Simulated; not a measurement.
## Sensitivity of the G0W0 gap of Bi2S2O (P4/nmm)

A base run on Bi2S2O (P4/nmm), then changed inputs.

Calculated with an electronic-structure code; G0W0 on r2SCAN, plane waves, PAW.

## Step 1: Starting point

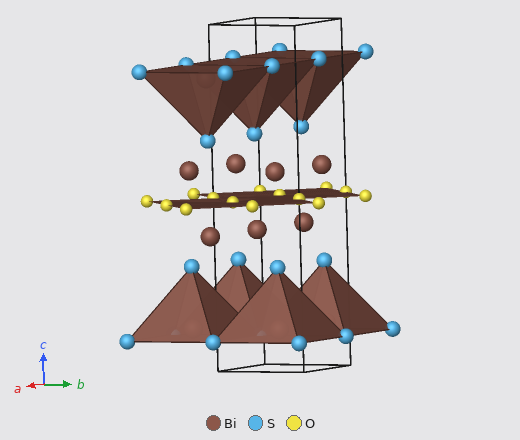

Start, viewed slightly off an axis; bismuth brown, sulfur blue, oxygen yellow. 2×1×1 cells are drawn. Some periodic images of atoms are drawn too.

The cell and positions are those that the Materials Project relaxed with its own functionals (PBE, PBE+U or r2SCAN), kept fixed. Spin-orbit coupling is left out unless a step names it. The default PAW set here is soft_2. Its files were made with PBE.

## Step 2: The base run: 4×4×2 mesh, 469 empty bands, screening to 96 eV

Now the one-shot GW correction: screening in the RPA, then the self-energy of the levels asked for.

input.yaml

```yaml
crystal:
  lattice:
    - [3.95410139, 0.0, 0.0]
    - [0.0, 3.95410139, 0.0]
    - [0.0, 0.0, 14.05057958]
  atoms:
    - { symbol: Bi, position: [0.0, 0.5, 0.86649583] }
    - { symbol: Bi, position: [0.5, 0.0, 0.13350417] }
    - { symbol: Bi, position: [0.5, 0.0, 0.58909314] }
    - { symbol: Bi, position: [0.0, 0.5, 0.41090686] }
    - { symbol: S, position: [0.5, 0.0, 0.89431341] }
    - { symbol: S, position: [0.0, 0.5, 0.10568659] }
    - { symbol: S, position: [0.0, 0.5, 0.68748752] }
    - { symbol: S, position: [0.5, 0.0, 0.31251248] }
    - { symbol: O, position: [0.0, 0.0, 0.5] }
    - { symbol: O, position: [0.5, 0.5, 0.5] }
kpoints:
  mp_grid: { grid: [4, 4, 2] }
hamiltonian:
  xc: r2scan
scf:
  occupations: { method: fixed }
gw:
  n_empty_bands: 469
  ecut_chi: 96
  qp_bands: [v3, c3]
  qp_kpoints: band_edges
  screening: { model: contour_deformation }
```

Launch:

```
dft run input.yaml --threads 3 --pin off --max-ram 92160MiB --backend cuda --events-out ev --progress --plain --runs-dir out --devices 1 --max-vram 13GiB
```

Numbers of over 12 decimals in the logs are rounded to 6 here.

The program printed:

```text
GPUs: using 1 of 1 available (devices: 1).
Engine: dft, x86_64-unknown-linux-gnu
Pseudopotentials: kind: paw
Pseudopotential: Bi, paw, valence charge 15, recommended cutoff 500 eV (meta_gga), Bi.paw
Pseudopotential: S, paw, valence charge 6, recommended cutoff 500 eV (meta_gga), S.paw
Pseudopotential: O, paw, valence charge 6, recommended cutoff 500 eV (meta_gga), O.paw
Functional definition: r2SCAN
  parameter k0 = 0.174
  parameter k1 = 0.065
  parameter a1 = 4.9479
  exchange = r2scan_x(k0 = k0, k1 = k1, a1 = a1)
  correlation = r2scan_c
device memory: the entry about to start is reckoned to put 3.5 GiB on a device that reports 36.8 GiB free (of which the cap on the GPU budget leaves the run 13.0 GiB)
GPU FFT provider: cuFFT
GPU libraries: cuBLAS 13.8.2, cuFFT 12.4.0, cuSOLVER 12.3.4
Crystal: 10 atoms, lattice volume = 219.680 Å³
Basis set: ecut = 500 eV, 5587 PW (Γ), exchange–correlation on 120×120×432 points (64 copies of the dense FFT grid, shifted against one another)
Bands: 58, of which v1, the nominal top of the filled ones, is band 48 counted from 1 (47 counted from 0)
Symmetry: 16 space group operations
Space group: P4/nmm (ITA 129), of the structure as read, at distance tolerance 6.0e-5 Å
k-points: 12 of 32
Non-local potential: Bi, projectors of the file, l = 0: 2, l = 1: 2, l = 2: 2, l = 3: 2
Non-local potential: S, projectors of the file, l = 0: 2, l = 1: 2, l = 2: 2
Non-local potential: O, projectors of the file, l = 0: 2, l = 1: 2, l = 2: 1
PAW form: soft (Blöchl's): semilocal exchange-correlation on the pseudo side does not see the compensation charge
PAW frozen core: Bi, regenerated for the run's functional (the file was generated under x = pbe(κ = 0.804, μ = 0.219515), c = pbe(β = 0.066725))
PAW frozen core: S, regenerated for the run's functional (the file was generated under x = pbe(κ = 0.804, μ = 0.219515), c = pbe(β = 0.066725))
PAW frozen core: O, regenerated for the run's functional (the file was generated under x = pbe(κ = 0.804, μ = 0.219515), c = pbe(β = 0.066725))
PAW one-centre angular grid: Bi, 590 points (default); XC on 160 Gauss nodes
PAW one-centre angular grid: S, 302 points (default); XC on 160 Gauss nodes
PAW one-centre angular grid: O, 302 points (default); XC on 160 Gauss nodes
Initial density: superposition of atomic densities (neutral atoms: chi_scale 0, normalization atom), corrected by the library's trained network
Initial wavefunctions: pseudopotential atomic-orbital guess
GPU buffer pool allocated for 97200 grid points (all kernels)
GPU transforms: local potential and band sums: pruned to the plane-wave sphere, on 30×30×108
Functional: x = r2scan, c = r2scan; τ floored in thin density (d = 2e-4 eV/Å³)
[...]
E_aug_tail   = 0.000782  (compensation charges beyond the density's cutoff)
  E_vtau       = 73.452795  (kinetic-family band-sum trace: ∫τ·v_τ [+ j·A + Jᵃ·Aᵃ] dr)
  E_ewald      = -6580.180271
  E_core_change = 2.999240  (= ΣΔE_core)
  E_smearing   = -0.000000  (= −TS)
  E_closure    = -0.000000  (closes the sum)
  Σ components = -54406.819753   (vs F -54406.819753, Δ=0.00e0)
--- Band table (eV; the first three rows and the last of 12) ---
  k-point 0: bands = [... 44 lower, 7.2930, 7.3835, 7.5204, 7.5204, 10.1639, 10.9536, 12.5751, 12.7982, ... 6 higher]
  k-point 1: bands = [... 44 lower, 7.2023, 7.3690, 7.5380, 7.5380, 10.2555, 11.0656, 12.5560, 12.8924, ... 6 higher]
  k-point 2: bands = [... 44 lower, 7.3892, 7.5433, 7.6249, 7.7061, 11.2475, 11.4677, 11.4917, 11.7511, ... 6 higher]
  k-point 11: bands = [... 44 lower, 6.7608, 6.7608, 7.2286, 7.2286, 11.8112, 11.8112, 12.4882, 12.4882, ... 6 higher]
--- G₀W₀: contour deformation, 7 samples at zero and on the imaginary axis and 1 off it, 32 q-points, 469 empty bands' worth ---
  eigenvalues of the whole cell's RPA ε∞ on this k-mesh (on a slab, of 1 + 4πα/V) = 8.0828, 21.9395, 21.9395; static W/v taken at q = 0 is 0.030741
  bands read: the sum over 517 bands ends inside a degenerate multiplet in 7 slots, whose members it reads at an even weight; the widest, k=0: bands 517 to 518 (counted from 1) at 1/2 each
  gw.qp_kpoints: band_edges: 7 of 12 stored k-points solved, in 1 pass; an edge of the gap read off the rows below is read off those points alone
    valence top: of the k-points left out ik 3 came nearest to being solved in a further pass, in band 48 (counted from 1, as in the quasiparticle table): it holds the edge there only if its correction is more favourable than any solved in that band by at least 0.639 eV; those differ by 0.131 eV
    conduction bottom: of the k-points left out ik 3 came nearest to being solved in a further pass, in band 49 (counted from 1, as in the quasiparticle table): it holds the edge there only if its correction is more favourable than any solved in that band by at least 1.482 eV; those differ by 0.104 eV
    ik  band        ε_KS         Σx   Σc(E_QP)       V_xc       Z   E_QP_lin       E_QP  E_QP is
     0    46      7.3835   -17.9569     2.0176   -15.8303  0.7374     7.2741     7.2745  root
     0    47      7.5204   -18.2312     2.6975   -15.4115  0.7189     7.3977     7.3982  root
     0    48      7.5204   -18.2312     2.6975   -15.4115  0.7189     7.3977     7.3982  root
     0    49     10.1639    -9.3815    -3.5474   -13.0559  0.7896    10.2911    10.2908  root
     0    50     10.9536    -9.5420    -3.6909   -13.3690  0.7842    11.0902    11.0898  root
     0    51     12.5751    -9.9802    -3.9966   -14.2685  0.7514    12.8686    12.8668  root
     1    46      7.3690   -17.8266     2.5797   -15.1019  0.7234     7.2233     7.2239  root
     1    47      7.5380   -18.2429     2.6824   -15.4432  0.7194     7.4203     7.4207  root
[...]
11    48      7.2286   -17.9858     2.4981   -15.3504  0.7262     7.0908     7.0913  root
    11    49     11.8112    -9.8828    -3.7342   -13.8063  0.7730    12.0014    12.0005  root
    11    50     11.8112    -9.8828    -3.7342   -13.8063  0.7730    12.0014    12.0005  root
    11    51     12.4882    -9.1608    -4.0277   -13.3734  0.7619    12.6740    12.6731  root
[key lines of the parts left out:]
SCF converged after 8 iterations
Free energy (F): -54406.819753 eV
Fermi energy:    8.436894 eV
```

Wall time 46 s (1 × NVIDIA H100 80GB HBM3 (shared by 6 runs) with 3 threads of AMD EPYC 7R13 (Zen 3), shared host); peak memory 2.5 GiB; 79 s of CPU time.

This step gave:

```yaml
bands_summed: 517
rpa_eps_infinity_on_this_mesh_eigenvalues: 8.083, 21.94, 21.94
plane_waves_in_the_screening_matrix: 443
q_points_in_the_mesh: 32
g0w0_gap_on_the_mesh: 1.283 eV
k_of_the_valence_top: 0, -0.5, 0
k_of_the_conduction_bottom: 0, -0.5, 0
starting_gap_on_the_mesh: 1.189 eV
z_at_the_valence_top: 0.7517
z_at_the_conduction_bottom: 0.7694
least_direct_g0w0_gap_on_the_computed_points: 1.283 eV
```

The gap on the mesh goes from 1.19 eV to 1.28 eV, a correction of +0.09 eV. Between the two edge states, bare exchange in place of the xc potential would open the gap by 4.23 eV, and correlation takes back 4.14 eV.

## Step 3: Variant: wavefunction cutoff

Edit input.yaml of step 2 so:

```diff
@@ -23,4 +23,4 @@
 gw:
-  n_empty_bands: 469
-  ecut_chi: 96
+  n_empty_bands: 498
+  ecut_chi: 100
   qp_bands: [v3, c3]
@@ -28 +28,3 @@
   screening: { model: contour_deformation }
+basis:
+  ecutwfc: 600
```

The program printed:

```text
GPUs: using 1 of 1 available (devices: 1).
[...]
GPU FFT provider: cuFFT
GPU libraries: cuBLAS 13.8.2, cuFFT 12.4.0, cuSOLVER 12.3.4
Crystal: 10 atoms, lattice volume = 219.680 Å³
Basis set: ecut = 600 eV, 7265 PW (Γ), exchange–correlation on 128×128×480 points (64 copies of the dense FFT grid, shifted against one another)
Bands: 58, of which v1, the nominal top of the filled ones, is band 48 counted from 1 (47 counted from 0)
Symmetry: 16 space group operations
[...]
k-points: 12 of 32
[...]
GPU buffer pool allocated for 122880 grid points (all kernels)
[...]
SCF iter   1: F=—  HF=-54406.736948 eV  |F-HF|=—  |Δ(HF+E_count)|=         —  Δρ=6.21e-3  dr2=1.02e-1  dr2_τ=1.31e-1  ethr=1.77e-3  ⟨swp⟩=5.0  Hψ=2314  notcnv=0  defer=84
[...]
SCF iter   8: F=-54406.830713 eV  HF=-54406.830713 eV  |F-HF|=1.88e-8  |Δ(HF+E_count)|=   2.66e-7  Δρ=3.95e-6  dr2=6.03e-8  dr2_τ=1.38e-9  ethr=1.04e-10  ⟨swp⟩=8.9  Hψ=3008  notcnv=0
SCF 1 converged in 8 iterations: F = -54406.830713 eV  dr2 = 6.03e-8
[...]
NSCF: frozen V_eff on 12 k-points
[...]
G₀W₀ screening: q 1/12
[... further progress lines ...]
SCF converged after 8 iterations
Free energy (F): -54406.830713 eV
[...]
Internal energy: -54406.830713 eV  (E = F + TS)
E sigma→0 (E₀):  -54406.830713 eV
Fermi energy:    8.436711 eV
[...]
--- Band table (eV; the first three rows and the last of 12) ---
  k-point 0: bands = [... 44 lower, 7.2929, 7.3833, 7.5203, 7.5203, 10.1637, 10.9535, 12.5748, 12.7981, ... 6 higher]
  k-point 1: bands = [... 44 lower, 7.2023, 7.3688, 7.5379, 7.5379, 10.2554, 11.0656, 12.5558, 12.8923, ... 6 higher]
  k-point 2: bands = [... 44 lower, 7.3891, 7.5433, 7.6248, 7.7060, 11.2473, 11.4675, 11.4915, 11.7509, ... 6 higher]
  k-point 11: bands = [... 44 lower, 6.7609, 6.7609, 7.2285, 7.2285, 11.8111, 11.8111, 12.4880, 12.4880, ... 6 higher]
[...]
0    46      7.3833   -17.9572     1.9982   -15.8305  0.7372     7.2545     7.2549  root
     0    47      7.5203   -18.2319     2.6804   -15.4118  0.7187     7.3801     7.3807  root
     0    48      7.5203   -18.2319     2.6804   -15.4118  0.7187     7.3801     7.3807  root
     0    49     10.1637    -9.3805    -3.5601   -13.0550  0.7895    10.2784    10.2782  root
     0    50     10.9535    -9.5409    -3.7081   -13.3682  0.7841    11.0731    11.0728  root
     0    51     12.5748    -9.9797    -4.0142   -14.2680  0.7512    12.8506    12.8490  root
     1    46      7.3688   -17.8270     2.5615   -15.1020  0.7232     7.2046     7.2054  root
     1    47      7.5379   -18.2436     2.6652   -15.4435  0.7191     7.4025     7.4031  root
[...]
11    48      7.2285   -17.9862     2.4799   -15.3507  0.7260     7.0722     7.0728  root
    11    49     11.8111    -9.8821    -3.7498   -13.8056  0.7728    11.9855    11.9848  root
    11    50     11.8111    -9.8821    -3.7498   -13.8056  0.7728    11.9855    11.9848  root
    11    51     12.4880    -9.1602    -4.0444   -13.3729  0.7617    12.6571    12.6563  root
```

Elapsed: 39 s, on 1 × NVIDIA H100 80GB HBM3 (shared by 6 runs) with 3 threads; peak memory 2.9 GiB; 69 s of CPU time.

The G0W0 gap on the mesh is 1.287 eV.

Against the base:

| setting | base | variant |
| --- | --- | --- |
| empty bands | 469 | 498 |
| screening cutoff (eV) | 96 | 100 |
| typed cutoff | - | 600 |

| quantity | variant | base |
| --- | --- | --- |
| starting gap on the mesh | 1.190 | 1.189 |
| G0W0 gap on the mesh | 1.287 | 1.283 |
| least direct G0W0 gap on the computed points | 1.287 | 1.283 |
| Z at the valence top | 0.751 | 0.752 |
| Z at the conduction bottom | 0.769 | 0.769 |

## Step 4: Variant: coarser q mesh

Edit input.yaml of step 3 so:

```diff
@@ -28,3 +28,2 @@
   screening: { model: contour_deformation }
-basis:
-  ecutwfc: 600
+  q_mesh: [2, 2, 1]
```

The program printed:

```text
GPUs: using 1 of 1 available (devices: 1).
[...]
GPU FFT provider: cuFFT
GPU libraries: cuBLAS 13.8.2, cuFFT 12.4.0, cuSOLVER 12.3.4
Crystal: 10 atoms, lattice volume = 219.680 Å³
Basis set: ecut = 500 eV, 5587 PW (Γ), exchange–correlation on 120×120×432 points (64 copies of the dense FFT grid, shifted against one another)
Bands: 58, of which v1, the nominal top of the filled ones, is band 48 counted from 1 (47 counted from 0)
Symmetry: 16 space group operations
[...]
k-points: 12 of 32
[...]
GPU buffer pool allocated for 97200 grid points (all kernels)
[...]
SCF iter   1: F=—  HF=-54406.726228 eV  |F-HF|=—  |Δ(HF+E_count)|=         —  Δρ=6.14e-3  dr2=1.02e-1  dr2_τ=1.32e-1  ethr=1.77e-3  ⟨swp⟩=4.9  Hψ=2337  notcnv=0  defer=84
[...]
SCF iter   8: F=-54406.819753 eV  HF=-54406.819753 eV  |F-HF|=1.71e-8  |Δ(HF+E_count)|=   2.84e-7  Δρ=3.89e-6  dr2=5.85e-8  dr2_τ=1.35e-9  ethr=1.04e-10  ⟨swp⟩=8.9  Hψ=2974  notcnv=0
SCF 1 converged in 8 iterations: F = -54406.819753 eV  dr2 = 5.85e-8
[...]
G₀W₀ screening: q 1/3
[... further progress lines ...]
SCF converged after 8 iterations
Free energy (F): -54406.819753 eV
[...]
Internal energy: -54406.819753 eV  (E = F + TS)
E sigma→0 (E₀):  -54406.819753 eV
Fermi energy:    8.436894 eV
[...]
--- Band table (eV; the first three rows and the last of 12) ---
  k-point 0: bands = [... 44 lower, 7.2930, 7.3835, 7.5204, 7.5204, 10.1639, 10.9536, 12.5751, 12.7982, ... 6 higher]
  k-point 1: bands = [... 44 lower, 7.2023, 7.3690, 7.5380, 7.5380, 10.2555, 11.0656, 12.5560, 12.8924, ... 6 higher]
  k-point 2: bands = [... 44 lower, 7.3892, 7.5433, 7.6249, 7.7061, 11.2475, 11.4677, 11.4917, 11.7511, ... 6 higher]
  k-point 11: bands = [... 44 lower, 6.7608, 6.7608, 7.2286, 7.2286, 11.8112, 11.8112, 12.4882, 12.4882, ... 6 higher]
[...]
0    46      7.3835   -18.1804     2.2500   -15.8303  0.7215     7.2830     7.2833  root
     0    47      7.5204   -18.4012     2.9103   -15.4115  0.7046     7.4408     7.4410  root
     0    48      7.5204   -18.4012     2.9103   -15.4115  0.7046     7.4408     7.4410  root
     0    49     10.1639    -9.0148    -3.9813   -13.0559  0.7640    10.2237    10.2236  root
     0    50     10.9536    -9.3110    -4.0106   -13.3690  0.7591    11.0010    11.0009  root
     0    51     12.5751   -10.0028    -4.0663   -14.2685  0.7356    12.7760    12.7745  root
     1    46      7.3690   -17.9126     2.6629   -15.1019  0.7093     7.2203     7.2211  root
     1    47      7.5380   -18.4163     2.8974   -15.4432  0.7051     7.4622     7.4624  root
[...]
11    48      7.2286   -18.1659     2.6746   -15.3504  0.7108     7.0870     7.0877  root
    11    49     11.8112    -9.8407    -3.8796   -13.8063  0.7574    11.8974    11.8972  root
    11    50     11.8112    -9.8407    -3.8796   -13.8063  0.7574    11.8974    11.8972  root
    11    51     12.4882    -9.1560    -4.1246   -13.3734  0.7491    12.5813    12.5810  root
```

Elapsed: 22 s, on 1 × NVIDIA H100 80GB HBM3 (shared by 6 runs) with 3 threads; peak memory 2.4 GiB; 38 s of CPU time.

Against the base:

| setting | base | variant |
| --- | --- | --- |
| empty bands | 469 | 498 |
| screening cutoff (eV) | 96 | 100 |
| q mesh | - | [2, 2, 1] |

| quantity | variant | base |
| --- | --- | --- |
| starting gap on the mesh | 1.189 | 1.189 |
| G0W0 gap on the mesh | 1.371 | 1.283 |
| least direct G0W0 gap on the computed points | 1.371 | 1.283 |
| Z at the valence top | 0.724 | 0.752 |
| Z at the conduction bottom | 0.740 | 0.769 |

## Step 5: Summary of results

| Property | Result |
| --- | --- |
| base | 1.28 eV, 46 s |
| wavefunction cutoff | 1.29 eV, 39 s |
| coarser q mesh | 1.37 eV, 22 s |

What this shows: Wavefunction cutoff: the gap moves by +0.004 eV (the plane-wave cutoff goes from 500 to 600 eV). The variant differs from the base in empty bands, screening cutoff and typed cutoff together, so the change can't be laid to one of them. Coarser q mesh: the gap moves by +0.09 eV and the time by a factor of 0.49; such settings are too crude to quote. The variant differs from the base in empty bands, screening cutoff and q mesh together, so the change can't be laid to one of them. All runs here use a coarse mesh and modest cutoffs; they test settings and are not final values. The 4×4×2 mesh is coarse for this cell (its supercell is 16 Å along the shortest edge). The RPA ε∞ on it, from the r2SCAN start, is 8.08 and 21.94; such meshes misread the long-range screening, most where the gap is narrow. Where an edge is built on 6p states of lead, bismuth or thallium, scalar-relativistic gaps usually stand too wide, by a few tenths to over one eV. The many-body steps are scalar-relativistic: spin-orbit coupling is not in them.

[Paths, hosts, dates, memory and timing lines, banners, echoed tables and standing remarks are left out of the program output.]

[Logs are printed without paths, hosts, clocks, repeated set-up lines and the standing remarks that a program may print on its own settings, such as how far it seeks lower states.]

[Runs of the session that timed out or met a known fault of the program may be left out.]

[Cells called generated may have been cut or substituted from an entry of the Crystallography Open Database or the Materials Project.]

[Hosts, paths, dates, database ids (printed as entryN), source tags and the programs' standing remarks are cut or masked in the printed files.]
